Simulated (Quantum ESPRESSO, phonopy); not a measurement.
# Ru: free energy at 300 K against volume, fitted and tested on a withheld row

System: Ru, 2 Ru in the cell, space group P6_3/mmc. From the study “Ru (P6_3/mmc): phonons against volume”.

Method: DFT PBEsol, scalar-relativistic, plane waves, GBRV ultrasoft pseudopotentials (Quantum ESPRESSO 7.5). Settings shared by all rows: cutoff 40 Ry. The q-mesh is coarse, and the expansion can converge slowly with it.

The table, with one value held back:

```
volume (Å³/atom)  free energy at 300 K (meV/atom)
          12.899                            21.33
          13.098                             7.92
          13.298                                ?
          13.497                             1.77
          13.697                             7.87
          13.963                            24.37
```

What free energy at 300 K should the row at volume = 13.298 Å³/atom hold? Fit a suitable law to the other rows.

**Law.** Energy against volume follows the Birch–Murnaghan form, which is a polynomial in the Eulerian strain: second order (which fixes B′ at 4), a parabola in t = (V/13.497)^(−2/3) − 1. In symbols, E = c0 + c1 t + c2 t², with free energy at 300 K in meV/atom.

**Fit.** Least squares on 5 rows gives c0 = 1.7471, c1 = -317.282 and c2 = 31091.2.

```
volume (Å³/atom)           t  computed     fit  computed − fit
          12.899    0.030673     21.33  21.266           0.064
          13.098    0.020207      7.92   8.031          -0.111
          13.497           0      1.77   1.747           0.023
          13.697  -0.0097583      7.87   7.804           0.066
          13.963   -0.022375     24.37  24.412          -0.042
```

The slope vanishes at t = 0.005102, so the minimum lies at V = 13.497 × (1 + t)^(−3/2) = 13.39 Å³/atom. There B = V d²E/dV² = (4/9)(1 + t)² (d²E/dt²) / V = 334 GPa.

**Prediction.** At volume = 13.298 Å³/atom, t = 0.0099517, so the law predicts 1.669 meV/atom. The computed value is 1.55 meV/atom, 0.119 below the prediction. The row lies between fitted rows, so this is an interpolation. The miss is 1.8 times the rms residual of the fit, 0.068.

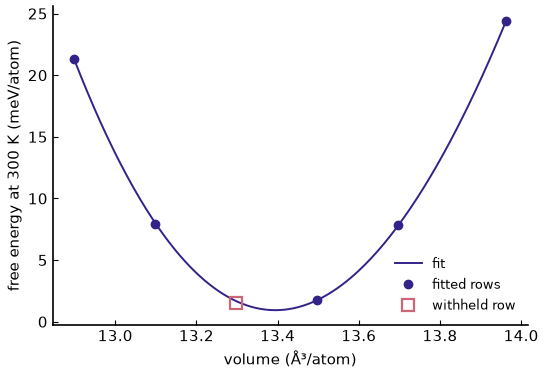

The rows, the fitted law and the withheld row.

Wall times in the study that this comes from, which may hold more runs than are used here (Quantum ESPRESSO's pw.x, PBEsol, Ru, cutoff 40 Ry), all on 8 MPI ranks of Intel Xeon 6975P-C (Granite Rapids), shared host:

| run | atoms | k-mesh | supercell | runs | wall time |
| --- | --- | --- | --- | --- | --- |
| SCF | 2 | 9×9×4 | – | 1 | 3.2 s |
| cell relaxation | 2 | 15×15×8 | – | 1 | 24 s |
| SCF | 2 | 16×16×8 | – | 6 | 5.4 to 6.8 s each |
| SCF | 16 in the unit cell | 7×7×4 | 2×2×2 | 6 | 8.5 to 10 min each |
| cell relaxation | 2 | 16×16×8 | – | 5 | 12 to 20 s each |

[Logs are printed without paths, hosts, clocks, repeated set-up lines and the standing remarks that a program may print on its own settings, such as how far it seeks lower states.]

[Hosts, paths, dates, database ids (printed as entryN), source tags and the programs' standing remarks are cut or masked in the printed files.]

[A step with changed settings may run another functional than the one named; its input shows which.]
